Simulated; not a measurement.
Geometry relaxation of Ru (part 1 of 2)

The run: geometry relaxation of Ru (slab, 3 atoms in the cell). Method and program: DFT RPBE, scalar-relativistic, plane waves, PAW, no spin polarisation.

The structure derives from an entry of the Crystallography Open Database. The input holds or restrains some coordinates. Forces given for the steps count only the free coordinates. Figures and captions count atoms from 1; the log counts them from 0 in places.

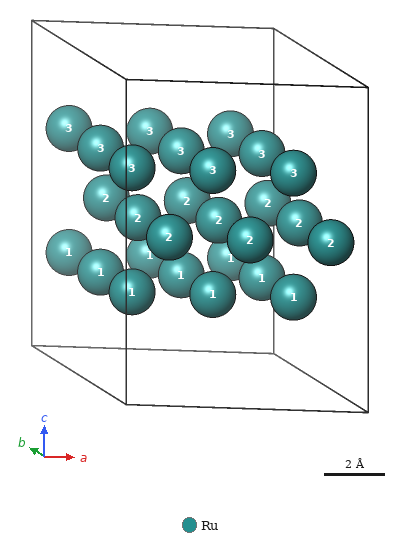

**Figure 1.** The input geometry (spheres-only view of the 3 × 3 repeat of the cell, with the vacuum cut short, seen slightly off an axis; atoms are numbered from 1 in the order of the input). An atom can appear more than once, as a periodic image.

**Results in brief**

```json
{"quantity": "outcome", "value": "converged under the restraints of the input"}
{"quantity": "electrons treated", "value": "48"}
{"quantity": "free energy", "value": "−17656.0931 eV"}
{"quantity": "work function, top face", "value": "4.76 eV"}
{"quantity": "work function, bottom face", "value": "4.76 eV"}
{"quantity": "Fermi energy", "value": "3.731 eV"}
{"quantity": "gap on the k-point mesh", "value": "none (metallic)"}
{"quantity": "final volume", "value": "137.92 Å³"}
{"quantity": "work function (upper face)", "value": "4.76 eV"}
{"quantity": "largest force (length of the vector) at the end, held atoms and coordinates included", "value": "0.001 eV/Å"}
{"quantity": "hardware", "value": "1 thread of Intel Xeon @ 2.70GHz, 189 GiB of memory available, shared host"}
{"quantity": "wall time", "value": "38 s"}
{"quantity": "peak memory", "value": "0.4 GiB"}
```

**Input**
```yaml
crystal:
  lattice:
    - [2.7332929618, 0.0, 0.0]
    - [-1.3666464809, 2.3671011409, 0.0]
    - [0.0, 0.0, 21.3165232768]
  atoms:
    - { symbol: Ru, position: [0.3333333333, 0.6666666667, 0.3987517049] }
    - { symbol: Ru, position: [0.6666666667, 0.3333333333, 0.5] }
    - { symbol: Ru, position: [0.3333333333, 0.6666666667, 0.6012482951] }
basis:
  ecutwfc: 420
kpoints:
  mp_grid: { grid: [12, 12, 1] }
hamiltonian:
  xc: rpbe
scf:
  occupations: { method: gaussian, width: 0.1 }
output:
  forces: true
  eigenvalues: true
  write_density: true
  write_potential: true
  elf: true
  volumetric_format: npy
relax:
  adjacent_minimum: "off"
  f_tol: 0.03
  max_steps: 70
  constraints: [{ sites: [0] }]
efield:
  axis: 3
  dipole_correction: true
```

Run as:
```bash
dft run input.yaml --threads 1 --pin off --max-ram 2560MiB --backend cpu --events-out ev --progress --plain --runs-dir out
```

**Output**
```
Engine: dft, x86_64-unknown-linux-gnu
Pseudopotentials: kind: paw
Pseudopotential: Ru, paw, valence charge 16, recommended cutoff 420 eV (normal), Ru.paw
Functional definition: RPBE
  parameter kappa = 0.804
  parameter beta = 0.06672455060314922
  exchange = rpbe_x(kappa = kappa, mu = beta*pi^2/3)
  correlation = pbe_c(beta = beta)
Crystal: 3 atoms, lattice volume = 137.917 Å³
Basis set: ecut = 420 eV, 2717 PW (Γ), exchange–correlation on 40×40×288 points (8 copies of the dense FFT grid, shifted against one another)
Bands: 29, of which v1, the nominal top of the filled ones, is band 24 counted from 1 (23 counted from 0)
Symmetry: 6 space group operations
k-points: 19 of 144 (time reversal used)
Non-local potential: Ru, projectors of the file, l = 0: 3, l = 1: 2, l = 2: 2, l = 3: 1
PAW form: soft (Blöchl's): semilocal exchange-correlation on the pseudo side does not see the compensation charge
PAW frozen core: Ru, regenerated for the run's functional, and the local potential with it (the file was generated under x = pbe(κ = 0.804, μ = 0.2195149727645171), c = pbe(β = 0.06672455060314922))
PAW one-centre angular grid: Ru, 590 points (default); XC on 64 Gauss nodes
Initial density: superposition of atomic densities (neutral atoms: chi_scale 0, normalization atom), corrected by the library's trained network
Initial wavefunctions: pseudopotential atomic-orbital guess
Functional: x = rpbe, c = pbe(β = 0.06672455060314922)
SCF iter   1: F=—  HF=-17656.027059 eV  |F-HF|=—  |Δ(HF+E_count)|=         —  Δρ=8.20e-3  dr2=1.44e-1  ethr=1.77e-3  p=0.000 e·Å  D=1.34e-13 V/Å  ΔV_dip=-0.00 eV  dr2_dipole=2.32e-7  V_vac-E_F(+/−)=4.60/4.60 eV  ⟨swp⟩=7.3  Hψ=2625  notcnv=0
efield: sawtooth ramp at fractional position 0.9500 (placed from the atoms, in the widest stretch of the axis that holds none; the zero of the levels goes with the place), width 0.1000; the density the first Hamiltonian is built on has a dipole p = 0.000 e·Å; the dipole correction subtracts the counter field D = 1.34e-13 V/Å, which shifts the + side's vacuum level by -0.00 eV against the − side's; the planar-averaged density in the ramp window peaks in size at 1.1e-5 e/Å³
preconditioner: auto → LDOS  [metal: Δε(μ)=0.090 eV  Ē_g=4.260 eV  σ=0.100 eV  W_gap=0.45  n_scr=14 (ndim 8)  ℏωp=15.5 eV  f_vac=0.618  D(μ)=2.17/eV (n_scr^D=10)  β→1.0]
SCF iter   2: F=—  HF=-17656.037857 eV  |F-HF|=—  |Δ(HF+E_count)|=   1.08e-2  Δρ=8.99e-3  dr2=2.60e-1  ethr=3.01e-4  p=-0.000 e·Å  D=-2.64e-5 V/Å  ΔV_dip=0.00 eV  dr2_dipole=3.45e-6  V_vac-E_F(+/−)=4.70/4.70 eV  ⟨swp⟩=2.6  Hψ=1107  notcnv=0  defer=7
SCF iter   3: F=—  HF=-17656.020953 eV  |F-HF|=—  |Δ(HF+E_count)|=   1.69e-2  Δρ=1.37e-3  dr2=4.06e-3  ethr=3.01e-4  p=-0.000 e·Å  D=-7.48e-6 V/Å  ΔV_dip=0.00 eV  dr2_dipole=5.46e-7  V_vac-E_F(+/−)=4.73/4.73 eV  ⟨swp⟩=2.3  Hψ=771  notcnv=0  defer=7
SCF iter   4: F=—  HF=-17656.021102 eV  |F-HF|=—  |Δ(HF+E_count)|=   1.50e-4  Δρ=3.08e-4  dr2=5.01e-4  ethr=8.45e-6  p=-0.000 e·Å  D=-8.15e-6 V/Å  ΔV_dip=0.00 eV  dr2_dipole=5.38e-7  V_vac-E_F(+/−)=4.76/4.76 eV  ⟨swp⟩=2.1  Hψ=785  notcnv=0  defer=4
SCF iter   5: F=—  HF=-17656.021101 eV  |F-HF|=—  |Δ(HF+E_count)|=   1.07e-6  Δρ=1.10e-4  dr2=4.05e-5  ethr=1.04e-6  p=-0.000 e·Å  D=-4.49e-7 V/Å  ΔV_dip=0.00 eV  dr2_dipole=1.31e-6  V_vac-E_F(+/−)=4.78/4.78 eV  ⟨swp⟩=2.0  Hψ=665  notcnv=0  defer=4
SCF iter   6: F=-17656.021084 eV  HF=-17656.021107 eV  |F-HF|=2.26e-5  |Δ(HF+E_count)|=   5.39e-6  Δρ=5.07e-5  dr2=2.20e-5  ethr=4.69e-8  p=-0.000 e·Å  D=-6.73e-6 V/Å  ΔV_dip=0.00 eV  dr2_dipole=3.98e-6  V_vac-E_F(+/−)=4.79/4.79 eV  ⟨swp⟩=17.1  Hψ=5713  notcnv=0
SCF 1 converged in 6 iterations: F = -17656.021084 eV  dr2 = 2.20e-5
  greatest PAW one-centre occupation: 0.997 electrons in one spin orbital (limit 2), on the Ru atom at site 2 (counted from 0), in its partial waves of l = 0
relax step   1: F+E_penalty+E_count = -17656.02108413 eV  Δ(F+E_penalty+E_count) = +0.000e0 eV  max|allowed force component| = 8.984e-1 eV/Å  Δτ_max = 0.0000 Å  (6 SCF iters, dr2 threshold 2.25e-5 eV, accepted)
Initial density: handed on by an earlier stage of this run
Initial wavefunctions: those handed on with the density
SCF iter   1: F=—  HF=-17656.148523 eV  |F-HF|=—  |Δ(HF+E_count)|=         —  Δρ=1.67e-2  dr2=1.97e0  ethr=3.10e-3  p=-0.000 e·Å  D=-7.18e-6 V/Å  ΔV_dip=0.00 eV  dr2_dipole=4.82e-1  V_vac-E_F(+/−)=4.72/4.72 eV  ⟨swp⟩=5.1  Hψ=1615  notcnv=0  defer=2
efield: sawtooth ramp at fractional position 0.9500 (handed on by an earlier solve), width 0.1000; the density the first Hamiltonian is built on has a dipole p = -0.000 e·Å; the dipole correction subtracts the counter field D = -7.18e-6 V/Å, which shifts the + side's vacuum level by +0.00 eV against the − side's; the planar-averaged density in the ramp window peaks in size at 2.6e-6 e/Å³
preconditioner: auto → LDOS  [metal: Δε(μ)=0.093 eV  Ē_g=4.490 eV  σ=0.100 eV  W_gap=0.44  n_scr=14 (ndim 8)  ℏωp=15.5 eV  f_vac=0.627  D(μ)=2.31/eV (n_scr^D=10)  β→1.0]
SCF iter   2: F=—  HF=-17656.167315 eV  |F-HF|=—  |Δ(HF+E_count)|=   1.88e-2  Δρ=2.03e-2  dr2=2.54e0  ethr=3.10e-3  p=-0.002 e·Å  D=-2.28e-3 V/Å  ΔV_dip=0.05 eV  dr2_dipole=5.39e-1  V_vac-E_F(+/−)=4.86/4.81 eV  ⟨swp⟩=2.3  Hψ=894  notcnv=0  defer=7
SCF iter   3: F=—  HF=-17656.087463 eV  |F-HF|=—  |Δ(HF+E_count)|=   7.99e-2  Δρ=2.29e-3  dr2=1.02e-2  ethr=3.10e-3  p=0.001 e·Å  D=1.29e-3 V/Å  ΔV_dip=-0.03 eV  dr2_dipole=8.22e-4  V_vac-E_F(+/−)=4.75/4.77 eV  ⟨swp⟩=2.1  Hψ=692  notcnv=0  defer=7
SCF iter   4: F=—  HF=-17656.085073 eV  |F-HF|=—  |Δ(HF+E_count)|=   2.39e-3  Δρ=9.31e-4  dr2=4.14e-3  ethr=2.12e-5  p=0.000 e·Å  D=1.31e-4 V/Å  ΔV_dip=-0.00 eV  dr2_dipole=3.83e-4  V_vac-E_F(+/−)=4.77/4.77 eV  ⟨swp⟩=3.4  Hψ=1223  notcnv=0  defer=7
SCF iter   5: F=—  HF=-17656.085058 eV  |F-HF|=—  |Δ(HF+E_count)|=   1.53e-5  Δρ=4.54e-4  dr2=3.90e-4  ethr=8.62e-6  p=0.000 e·Å  D=5.10e-4 V/Å  ΔV_dip=-0.01 eV  dr2_dipole=2.94e-8  V_vac-E_F(+/−)=4.76/4.77 eV  ⟨swp⟩=2.1  Hψ=735  notcnv=0  defer=7
SCF iter   6: F=—  HF=-17656.085033 eV  |F-HF|=—  |Δ(HF+E_count)|=   2.50e-5  Δρ=1.43e-4  dr2=5.27e-5  ethr=8.12e-7  p=0.000 e·Å  D=6.15e-4 V/Å  ΔV_dip=-0.01 eV  dr2_dipole=3.65e-7  V_vac-E_F(+/−)=4.75/4.77 eV  ⟨swp⟩=2.6  Hψ=942  notcnv=0  defer=7
SCF iter   7: F=-17656.085037 eV  HF=-17656.085049 eV  |F-HF|=1.21e-5  |Δ(HF+E_count)|=   1.61e-5  Δρ=5.12e-5  dr2=1.42e-5  ethr=1.05e-7  p=0.001 e·Å  D=8.70e-4 V/Å  ΔV_dip=-0.02 eV  dr2_dipole=2.91e-6  V_vac-E_F(+/−)=4.75/4.77 eV  ⟨swp⟩=18.7  Hψ=5988  notcnv=0
SCF 2 converged in 7 iterations: F = -17656.085037 eV  dr2 = 1.42e-5
  Residual-converged pass: ⟨swp⟩=1.1  Hψ=629  notcnv=0  max |occ|·‖R‖ = 7.1e-9 eV (tolerance 1.0e-8 eV)  dr2=1.42e-5  dr2_onsite=1.01e-7  max |Δocc| = 3.8e-10
relax step   2: F+E_penalty+E_count = -17656.08503690 eV  Δ(F+E_penalty+E_count) = -6.395e-2 eV  max|allowed force component| = 4.325e-1 eV/Å  Δτ_max = 0.1963 Å  (7 SCF iters, dr2 threshold 5.04e-5 eV, accepted)
SCF iter   1: F=—  HF=-17656.095040 eV  |F-HF|=—  |Δ(HF+E_count)|=         —  Δρ=3.19e-3  dr2=6.83e-2  ethr=1.63e-3  p=0.001 e·Å  D=8.70e-4 V/Å  ΔV_dip=-0.02 eV  dr2_dipole=1.58e-2  V_vac-E_F(+/−)=4.76/4.78 eV  ⟨swp⟩=2.3  Hψ=961  notcnv=0  defer=8
efield: sawtooth ramp at fractional position 0.9500 (handed on by an earlier solve), width 0.1000; the density the first Hamiltonian is built on has a dipole p = 0.001 e·Å; the dipole correction subtracts the counter field D = 8.70e-4 V/Å, which shifts the + side's vacuum level by -0.02 eV against the − side's; the planar-averaged density in the ramp window peaks in size at 1.9e-6 e/Å³
preconditioner: auto → LDOS  [metal: Δε(μ)=0.101 eV  Ē_g=4.429 eV  σ=0.100 eV  W_gap=0.49  n_scr=14 (ndim 8)  ℏωp=15.5 eV  f_vac=0.625  D(μ)=2.48/eV (n_scr^D=12)  β→1.0]
SCF iter   2: F=—  HF=-17656.095051 eV  |F-HF|=—  |Δ(HF+E_count)|=   1.06e-5  Δρ=3.32e-3  dr2=5.63e-2  ethr=1.42e-4  p=0.001 e·Å  D=1.41e-3 V/Å  ΔV_dip=-0.03 eV  dr2_dipole=1.07e-2  V_vac-E_F(+/−)=4.74/4.77 eV  ⟨swp⟩=1.7  Hψ=767  notcnv=0  defer=8
SCF iter   3: F=—  HF=-17656.093206 eV  |F-HF|=—  |Δ(HF+E_count)|=   1.84e-3  Δρ=8.86e-4  dr2=4.84e-3  ethr=1.17e-4  p=0.000 e·Å  D=5.88e-4 V/Å  ΔV_dip=-0.01 eV  dr2_dipole=1.09e-3  V_vac-E_F(+/−)=4.76/4.77 eV  ⟨swp⟩=1.7  Hψ=662  notcnv=0  defer=8
SCF iter   4: F=—  HF=-17656.092964 eV  |F-HF|=—  |Δ(HF+E_count)|=   2.42e-4  Δρ=1.57e-4  dr2=9.41e-5  ethr=1.01e-5  p=0.001 e·Å  D=6.83e-4 V/Å  ΔV_dip=-0.01 eV  dr2_dipole=7.08e-6  V_vac-E_F(+/−)=4.75/4.77 eV  ⟨swp⟩=1.8  Hψ=665  notcnv=0  defer=8
SCF iter   5: F=—  HF=-17656.092952 eV  |F-HF|=—  |Δ(HF+E_count)|=   1.27e-5  Δρ=6.55e-5  dr2=3.59e-5  ethr=2.44e-8  p=0.000 e·Å  D=5.39e-4 V/Å  ΔV_dip=-0.01 eV  dr2_dipole=9.90e-6  V_vac-E_F(+/−)=4.76/4.77 eV  ⟨swp⟩=19.3  Hψ=6298  notcnv=0
SCF iter   6: F=-17656.092954 eV  HF=-17656.092956 eV  |F-HF|=1.38e-6  |Δ(HF+E_count)|=   3.84e-6  Δρ=2.54e-5  dr2=1.83e-6  ethr=2.44e-8  p=0.000 e·Å  D=4.66e-4 V/Å  ΔV_dip=-0.01 eV  dr2_dipole=7.74e-7  V_vac-E_F(+/−)=4.76/4.77 eV  ⟨swp⟩=12.8  Hψ=5171  notcnv=0
SCF 3 converged in 6 iterations: F = -17656.092954 eV  dr2 = 1.83e-6
relax step   3: F+E_penalty+E_count = -17656.09295420 eV  Δ(F+E_penalty+E_count) = -7.917e-3 eV  max|allowed force component| = 6.918e-2 eV/Å  Δτ_max = 0.0412 Å  (6 SCF iters, dr2 threshold 1.17e-5 eV, accepted)
SCF iter   1: F=—  HF=-17656.093112 eV  |F-HF|=—  |Δ(HF+E_count)|=         —  Δρ=1.90e-4  dr2=1.99e-4  ethr=8.30e-6  p=0.000 e·Å  D=4.66e-4 V/Å  ΔV_dip=-0.01 eV  dr2_dipole=7.18e-5  V_vac-E_F(+/−)=4.76/4.77 eV  ⟨swp⟩=1.8  Hψ=914  notcnv=0
efield: sawtooth ramp at fractional position 0.9500 (handed on by an earlier solve), width 0.1000; the density the first Hamiltonian is built on has a dipole p = 0.000 e·Å; the dipole correction subtracts the counter field D = 4.66e-4 V/Å, which shifts the + side's vacuum level by -0.01 eV against the − side's; the planar-averaged density in the ramp window peaks in size at 2.3e-6 e/Å³
preconditioner: auto → LDOS  [metal: Δε(μ)=0.101 eV  Ē_g=4.426 eV  σ=0.100 eV  W_gap=0.47  n_scr=14 (ndim 8)  ℏωp=15.5 eV  f_vac=0.625  D(μ)=2.39/eV (n_scr^D=12)  β→1.0]
SCF iter   2: F=—  HF=-17656.093107 eV  |F-HF|=—  |Δ(HF+E_count)|=   4.15e-6  Δρ=1.03e-4  dr2=4.26e-5  ethr=4.15e-7  p=0.000 e·Å  D=1.87e-4 V/Å  ΔV_dip=-0.00 eV  dr2_dipole=6.97e-6  V_vac-E_F(+/−)=4.76/4.76 eV  ⟨swp⟩=2.2  Hψ=889  notcnv=0
SCF iter   3: F=—  HF=-17656.093093 eV  |F-HF|=—  |Δ(HF+E_count)|=   1.47e-5  Δρ=5.48e-5  dr2=9.30e-6  ethr=8.88e-8  p=0.000 e·Å  D=1.74e-4 V/Å  ΔV_dip=-0.00 eV  dr2_dipole=1.07e-6  V_vac-E_F(+/−)=4.76/4.77 eV  ⟨swp⟩=2.0  Hψ=777  notcnv=0
SCF iter   4: F=—  HF=-17656.093092 eV  |F-HF|=—  |Δ(HF+E_count)|=   1.08e-6  Δρ=1.31e-5  dr2=2.47e-6  ethr=1.94e-8  p=0.000 e·Å  D=1.21e-4 V/Å  ΔV_dip=-0.00 eV  dr2_dipole=9.59e-7  V_vac-E_F(+/−)=4.76/4.76 eV  ⟨swp⟩=2.6  Hψ=882  notcnv=0
SCF iter   5: F=—  HF=-17656.093092 eV  |F-HF|=—  |Δ(HF+E_count)|=   2.72e-8  Δρ=5.44e-6  dr2=1.17e-7  ethr=5.14e-9  p=0.000 e·Å  D=8.48e-5 V/Å  ΔV_dip=-0.00 eV  dr2_dipole=1.35e-8  V_vac-E_F(+/−)=4.76/4.76 eV  ⟨swp⟩=1.6  Hψ=608  notcnv=0
SCF iter   6: F=—  HF=-17656.093092 eV  |F-HF|=—  |Δ(HF+E_count)|=   9.83e-9  Δρ=4.62e-6  dr2=1.12e-7  ethr=2.08e-10  p=0.000 e·Å  D=3.78e-5 V/Å  ΔV_dip=-0.00 eV  dr2_dipole=4.08e-8  V_vac-E_F(+/−)=4.76/4.76 eV  ⟨swp⟩=13.7  Hψ=4657  notcnv=0
SCF iter   7: F=-17656.093092 eV  HF=-17656.093092 eV  |F-HF|=3.61e-9  |Δ(HF+E_count)|=   1.18e-8  Δρ=1.20e-6  dr2=5.03e-9  ethr=2.08e-10  p=0.000 e·Å  D=1.69e-5 V/Å  ΔV_dip=-0.00 eV  dr2_dipole=1.39e-9  V_vac-E_F(+/−)=4.76/4.76 eV  ⟨swp⟩=9.0  Hψ=4066  notcnv=0
SCF 4 converged in 7 iterations: F = -17656.093092 eV  dr2 = 5.03e-9
  greatest PAW one-centre occupation: 0.997 electrons in one spin orbital (limit 2), on the Ru atom at site 0 (counted from 0), in its partial waves of l = 0
relax step   4: F+E_penalty+E_count = -17656.09309162 eV  Δ(F+E_penalty+E_count) = -1.374e-4 eV  max|allowed force component| = 6.457e-4 eV/Å  Δτ_max = 0.0027 Å  (7 SCF iters, accepted)
```
